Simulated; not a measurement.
## C$_{2}$H$_{5}$InS: molecular dynamics (part 1 of 2)

System: C$_{2}$H$_{5}$InS, SMILES SC=[CH][InH2].
Method: RKS PBE/def2-SVP.

The geometry comes from this level: PBE0-D4/def2-TZVP. Figures and captions count atoms from 1; the log counts them from 0 in places.

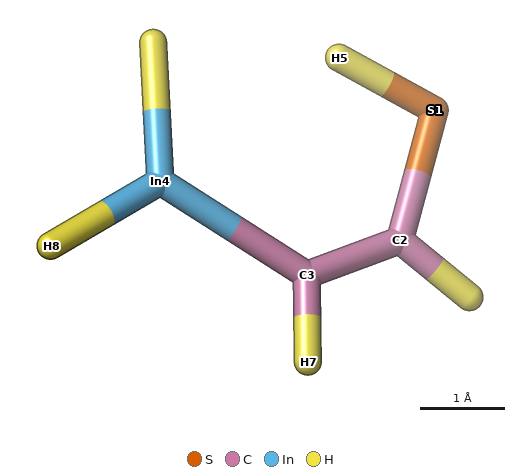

The starting structure (stick view, seen at a tilt; atoms are numbered from 1 in the order of the input). Sticks mark near contacts. Bond lengths as drawn: C–C 1.34 Å, C–H 1.09 Å, C–In 2.13 Å, C–S 1.74 Å, H–In 1.72 to 1.73 Å and H–S 1.35 Å.

### Input
```yaml
crystal:
  periodic: [false, false, false]
  atoms:
    - {symbol: S, position_ang: [-0.606242, 2.184812, 0.403540]}
    - {symbol: C, position_ang: [0.799658, 1.156730, 0.341683]}
    - {symbol: C, position_ang: [0.906707, -0.149314, 0.071151]}
    - {symbol: In, position_ang: [-0.648203, -1.519400, -0.402946]}
    - {symbol: H, position_ang: [-1.524402, 1.249504, 0.096813]}
    - {symbol: H, position_ang: [1.685085, 1.750006, 0.571213]}
    - {symbol: H, position_ang: [1.922928, -0.536475, 0.103233]}
    - {symbol: H, position_ang: [-0.247432, -3.162729, -0.719331]}
    - {symbol: H, position_ang: [-2.288088, -0.973124, -0.465356]}
basis:
  gaussian: {orbitals: def2-SVP}
hamiltonian: {xc: {name: PBE}}
md: {timestep: 0.5 fs, n_steps: 30, ensemble: nvt_langevin, temperature: 1500, initial_velocities: maxwell_boltzmann, friction: 0.01, seed: 388}
```

Command:
```bash
dft run in.yaml --threads 4 --pin off --events-out ev --progress --plain --max-ram 10444MiB
```

### What the program printed
```
Functional definition: PBE
  name "PBE"
  cite "Perdew, Burke & Ernzerhof, Phys. Rev. Lett. 77, 3865 (1996) doi:10.1103/PhysRevLett.77.3865"
  parent pbe
  parameter kappa = 0.804
  parameter beta = 0.06672455060314922
  exchange = pbe_x(kappa = kappa, mu = beta*pi^2/3)
  correlation = pbe_c(beta = beta)
1127 factors; their error is unknown
mean field evaluation 1: about -18137.3396 eV, gradient 6.9e1 eV
mean field evaluation 2: about -18048.3864 eV, gradient 1.6e2 eV
mean field evaluation 4: about -18147.4059 eV, gradient 3.2e1 eV
mean field evaluation 8: about -18150.3036 eV, gradient 1.1e-1 eV
mean field evaluation 16: about -18150.2613 eV, gradient 2.2e-3 eV
mean field -18150.26132420 eV, -667.0098009752 hartree, gradient 2.1e-5 eV, S^2 0.000000; 0 other end points of the search recorded, 0 dependent functions left out
the calculation of the forces begins
reference -18150.26136946 eV, -667.0098026386 hartree; 27, 27 occupied and 70, 70 virtual orbitals, 1127 factors
md step     0: t =     0.00 fs  T =  1333.3 K  F+E_penalty+E_count = -18150.26132420 eV  E_kin = 1.551120 eV  (30 SCF iters)
these checks for a lower state are left out or cut short: starts, cluster_reference, orbital_swaps, neighbouring_geometries, increment
1127 factors; their error is unknown
mean field -18150.19750647 eV, -667.0074557169 hartree, gradient 9.1e-6 eV, S^2 0.000000; 0 other end points of the search recorded, 0 dependent functions left out
the calculation of the forces begins
reference -18150.19755162 eV, -667.0074573763 hartree; 27, 27 occupied and 70, 70 virtual orbitals, 1127 factors
md step     1: t =     0.50 fs  T =  1309.4 K  F+E_penalty+E_count = -18150.19750647 eV  E_kin = 1.523327 eV  (32 SCF iters)
[... from here on the SCF iterations and repeated set-up lines of each step are left out, up to the last step ...]
md step     2: t =     1.00 fs  T =  1121.4 K  F+E_penalty+E_count = -18150.03906455 eV  E_kin = 1.304597 eV  (32 SCF iters)
md step     3: t =     1.50 fs  T =   930.0 K  F+E_penalty+E_count = -18149.85343151 eV  E_kin = 1.081850 eV  (32 SCF iters)
md step     4: t =     2.00 fs  T =   796.6 K  F+E_penalty+E_count = -18149.71933356 eV  E_kin = 0.926748 eV  (31 SCF iters)
md step     5: t =     2.50 fs  T =   731.7 K  F+E_penalty+E_count = -18149.67333157 eV  E_kin = 0.851172 eV  (30 SCF iters)
md step     6: t =     3.00 fs  T =   687.7 K  F+E_penalty+E_count = -18149.69886255 eV  E_kin = 0.800001 eV  (30 SCF iters)
md step     7: t =     3.50 fs  T =   733.7 K  F+E_penalty+E_count = -18149.73782013 eV  E_kin = 0.853551 eV  (30 SCF iters)
md step     8: t =     4.00 fs  T =   792.2 K  F+E_penalty+E_count = -18149.74510212 eV  E_kin = 0.921651 eV  (31 SCF iters)
md step     9: t =     4.50 fs  T =   826.8 K  F+E_penalty+E_count = -18149.71076706 eV  E_kin = 0.961868 eV  (31 SCF iters)
md step    10: t =     5.00 fs  T =   764.5 K  F+E_penalty+E_count = -18149.65001905 eV  E_kin = 0.889376 eV  (31 SCF iters)
md step    11: t =     5.50 fs  T =   688.8 K  F+E_penalty+E_count = -18149.58445773 eV  E_kin = 0.801263 eV  (31 SCF iters)
md step    12: t =     6.00 fs  T =   643.7 K  F+E_penalty+E_count = -18149.52570095 eV  E_kin = 0.748882 eV  (31 SCF iters)
md step    13: t =     6.50 fs  T =   581.6 K  F+E_penalty+E_count = -18149.48780906 eV  E_kin = 0.676552 eV  (31 SCF iters)
md step    14: t =     7.00 fs  T =   605.6 K  F+E_penalty+E_count = -18149.47987536 eV  E_kin = 0.704461 eV  (31 SCF iters)
md step    15: t =     7.50 fs  T =   664.9 K  F+E_penalty+E_count = -18149.49353984 eV  E_kin = 0.773459 eV  (31 SCF iters)
md step    16: t =     8.00 fs  T =   694.2 K  F+E_penalty+E_count = -18149.52544062 eV  E_kin = 0.807620 eV  (32 SCF iters)
md step    17: t =     8.50 fs  T =   723.2 K  F+E_penalty+E_count = -18149.57785094 eV  E_kin = 0.841317 eV  (32 SCF iters)
md step    18: t =     9.00 fs  T =   845.6 K  F+E_penalty+E_count = -18149.65042464 eV  E_kin = 0.983709 eV  (31 SCF iters)
md step    19: t =     9.50 fs  T =   850.4 K  F+E_penalty+E_count = -18149.73240862 eV  E_kin = 0.989273 eV  (32 SCF iters)
md step    20: t =    10.00 fs  T =  1005.2 K  F+E_penalty+E_count = -18149.80716503 eV  E_kin = 1.169427 eV  (32 SCF iters)
md step    21: t =    10.50 fs  T =  1054.6 K  F+E_penalty+E_count = -18149.85171033 eV  E_kin = 1.226848 eV  (31 SCF iters)
md step    22: t =    11.00 fs  T =  1025.9 K  F+E_penalty+E_count = -18149.83619342 eV  E_kin = 1.193476 eV  (31 SCF iters)
md step    23: t =    11.50 fs  T =   953.4 K  F+E_penalty+E_count = -18149.73619014 eV  E_kin = 1.109143 eV  (31 SCF iters)
md step    24: t =    12.00 fs  T =   822.3 K  F+E_penalty+E_count = -18149.57445554 eV  E_kin = 0.956564 eV  (31 SCF iters)
md step    25: t =    12.50 fs  T =   771.8 K  F+E_penalty+E_count = -18149.40425057 eV  E_kin = 0.897822 eV  (32 SCF iters)
md step    26: t =    13.00 fs  T =   644.9 K  F+E_penalty+E_count = -18149.29467587 eV  E_kin = 0.750268 eV  (32 SCF iters)
md step    27: t =    13.50 fs  T =   707.8 K  F+E_penalty+E_count = -18149.29539523 eV  E_kin = 0.823437 eV  (32 SCF iters)
md step    28: t =    14.00 fs  T =   777.2 K  F+E_penalty+E_count = -18149.35406231 eV  E_kin = 0.904126 eV  (32 SCF iters)
md step    29: t =    14.50 fs  T =   762.6 K  F+E_penalty+E_count = -18149.39049951 eV  E_kin = 0.887158 eV  (32 SCF iters)
these checks for a lower state are left out or cut short: starts, cluster_reference, orbital_swaps, neighbouring_geometries, increment
1127 factors; their error is unknown
mean field -18149.37160888 eV, -666.9771045406 hartree, gradient 2.0e-5 eV, S^2 0.000000; 0 other end points of the search recorded, 0 dependent functions left out
the calculation of the forces begins
reference -18149.37165339 eV, -666.9771061760 hartree; 27, 27 occupied and 70, 70 virtual orbitals, 1127 factors
1127 factors; their error is unknown
mean field evaluation 256: about -18137.0616 eV, gradient 6.6e1 eV
mean field -18149.37160888 eV, -666.9771045406 hartree, gradient 2.1e-5 eV, S^2 0.000000; 1 other end points of the search recorded, 0 dependent functions left out
the calculation of the forces begins
reference -18149.37165339 eV, -666.9771061760 hartree; 27, 27 occupied and 70, 70 virtual orbitals, 1127 factors
md step    30: t =    15.00 fs  T =   759.6 K  F+E_penalty+E_count = -18149.37160888 eV  E_kin = 0.883726 eV  (30 SCF iters)
```

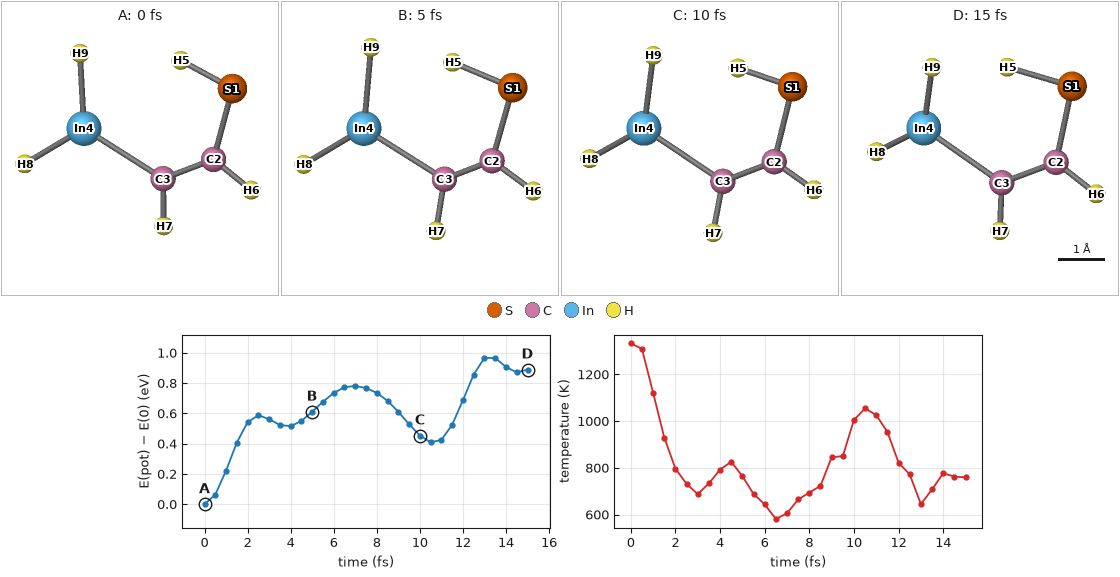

Frames of the molecular dynamics (ball-and-stick, seen at a tilt) above the curves, on which the letters mark them. The trajectory kept here has 31 frames over 15 fs. The temperature starts at 1333 K, ranges from 582 to 1333 K and averages 816 K over the second half. The potential energy ends 0.890 eV above its first value. After an unweighted best fit of the last frame on the first, the root-mean-square displacement is 0.25 Å, and H9 has moved furthest (0.42 Å).

```
Total energy: -18149.37165339 eV, -666.9771061760 hartree
Atom 0 at    -0.656158     2.191646     0.351709 Å, force    -0.313166    -2.115828     0.567297 eV/Å
Atom 1 at     0.866090     1.213843     0.401331 Å, force     0.406801    -3.047939    -1.151720 eV/Å
Atom 2 at     1.002799    -0.211951     0.047600 Å, force    -0.883926     4.085975     1.272720 eV/Å
Atom 3 at    -0.640249    -1.523830    -0.390172 Å, force     1.456443     0.919352     0.207964 eV/Å
Atom 4 at    -1.578743     1.018665     0.526043 Å, force     1.347032     1.702105    -0.445198 eV/Å
Atom 5 at     1.783873     1.860421     0.628724 Å, force    -0.951592    -0.636091    -0.199212 eV/Å
Atom 6 at     2.000583    -0.632155     0.167138 Å, force     0.642543     0.078296     0.013990 eV/Å
Atom 7 at    -0.297515    -2.918041    -1.095738 Å, force     0.276743    -1.738716    -0.751462 eV/Å
Atom 8 at    -1.985451    -0.732567    -0.025759 Å, force    -1.980879     0.752845     0.485622 eV/Å
Dipole moment:    -0.025488    -0.241338     0.030948 e Å
```

### Trajectory as extended XYZ (Å, eV, eV/Å), 22 of the 31 frames kept, from step=0 to step=30
```
9
Properties=species:S:1:pos:R:3:forces:R:3 step=0 time_fs=0.0 energy=-18150.26132 temperature=1333.3
S    -0.6062    2.1848    0.4035    0.0405   0.7317   0.1630
C     0.7997    1.1567    0.3417   -0.3204   0.6256   0.0989
C     0.9067   -0.1493    0.0712   -0.1334  -0.8047  -0.1894
In   -0.6482   -1.5194   -0.4029   -0.0452  -0.1060  -0.0281
H    -1.5244    1.2495    0.0968   -0.3530  -0.3914  -0.1247
H     1.6851    1.7500    0.5712    0.4828   0.3543   0.1318
H     1.9229   -0.5365    0.1032    0.5330  -0.2413   0.0082
H    -0.2474   -3.1627   -0.7193    0.0489  -0.2420  -0.0473
H    -2.2881   -0.9731   -0.4654   -0.2533   0.0738  -0.0124
9
Properties=species:S:1:pos:R:3:forces:R:3 step=1 time_fs=0.5 energy=-18150.19751 temperature=1309.4
S    -0.6085    2.1866    0.4008   -0.3187   0.0760  -0.0136
C     0.8029    1.1505    0.3435   -0.5896   1.1159   0.1354
C     0.9122   -0.1467    0.0704   -1.7941  -0.6272  -0.3049
In   -0.6479   -1.5196   -0.4023   -0.1899  -0.1680  -0.0936
H    -1.5439    1.2215    0.1019    0.1490   0.1402   0.0384
H     1.6839    1.7463    0.5702    0.5750   0.4105   0.1734
H     1.8812   -0.5316    0.1170    2.2114  -0.8870   0.0613
H    -0.2372   -3.1779   -0.7436   -0.0396  -0.0073   0.0067
H    -2.3017   -0.9341   -0.4591   -0.0034  -0.0530  -0.0030
9
Properties=species:S:1:pos:R:3:forces:R:3 step=3 time_fs=1.5 energy=-18149.85343 temperature=930.0
S    -0.6130    2.1894    0.3953   -0.7837  -0.8993  -0.2330
C     0.8075    1.1392    0.3466   -0.9048   2.0738   0.2218
C     0.9227   -0.1415    0.0678   -4.8209  -0.2002  -0.6825
In   -0.6473   -1.5205   -0.4012   -0.4346  -0.2312  -0.2042
H    -1.5776    1.1695    0.1144    0.8364   0.9021   0.2270
H     1.6834    1.7410    0.5675    0.6474   0.4549   0.2405
H     1.8199   -0.5361    0.1464    5.2304  -2.1882   0.3182
H    -0.2185   -3.2082   -0.7868   -0.1970   0.3876   0.1091
H    -2.3297   -0.8548   -0.4414    0.4269  -0.2996   0.0031
9
Properties=species:S:1:pos:R:3:forces:R:3 step=4 time_fs=2.0 energy=-18149.71933 temperature=796.6
S    -0.6154    2.1911    0.3931   -0.9189  -1.2610  -0.3011
C     0.8082    1.1343    0.3483   -0.8380   2.6102   0.3088
C     0.9263   -0.1391    0.0665   -5.3191  -0.3148  -0.8593
In   -0.6471   -1.5209   -0.4008   -0.5268  -0.2516  -0.2494
H    -1.5887    1.1454    0.1198    1.0438   1.1675   0.2748
H     1.6863    1.7415    0.5687    0.5204   0.3632   0.2340
H     1.8059   -0.5479    0.1630    5.7132  -2.4558   0.4371
H    -0.2107   -3.2226   -0.8064   -0.2622   0.5480   0.1553
H    -2.3421   -0.8171   -0.4301    0.5876  -0.4056  -0.0002
9
Properties=species:S:1:pos:R:3:forces:R:3 step=6 time_fs=3.0 energy=-18149.69886 temperature=687.7
S    -0.6193    2.1944    0.3894   -1.0442  -1.7644  -0.3615
C     0.8077    1.1247    0.3524   -0.3759   3.8659   0.5569
C     0.9304   -0.1351    0.0648   -3.6159  -1.8456  -0.8840
In   -0.6470   -1.5221   -0.3999   -0.6259  -0.2818  -0.3260
H    -1.6004    1.1056    0.1377    1.2505   1.5044   0.2982
H     1.6982    1.7509    0.5707    0.0056  -0.0228   0.1549
H     1.8178   -0.5877    0.2004    3.9877  -1.6755   0.3365
H    -0.1956   -3.2438   -0.8467   -0.3614   0.7825   0.2368
H    -2.3569   -0.7527   -0.4057    0.7795  -0.5626  -0.0118
9
Properties=species:S:1:pos:R:3:forces:R:3 step=7 time_fs=3.5 energy=-18149.73782 temperature=733.7
S    -0.6209    2.1953    0.3878   -1.0541  -1.9042  -0.3648
C     0.8076    1.1215    0.3547   -0.1281   4.3551   0.6597
C     0.9309   -0.1339    0.0647   -2.0238  -2.9311  -0.7023
In   -0.6469   -1.5225   -0.3993   -0.6618  -0.2928  -0.3648
H    -1.6006    1.0913    0.1478    1.2736   1.5874   0.2869
H     1.7041    1.7579    0.5716   -0.2357  -0.2165   0.1146
H     1.8406   -0.6146    0.2208    2.3825  -0.8406   0.1120
H    -0.1881   -3.2504   -0.8690   -0.3994   0.8674   0.2755
H    -2.3628   -0.7257   -0.3944    0.8467  -0.6246  -0.0168
```

Cost: the run behind this (9 atoms in its input) needed 20 s (wall time) on 4 threads of Intel Xeon Platinum 8488C. The host was shared with other jobs. The program was a development build.
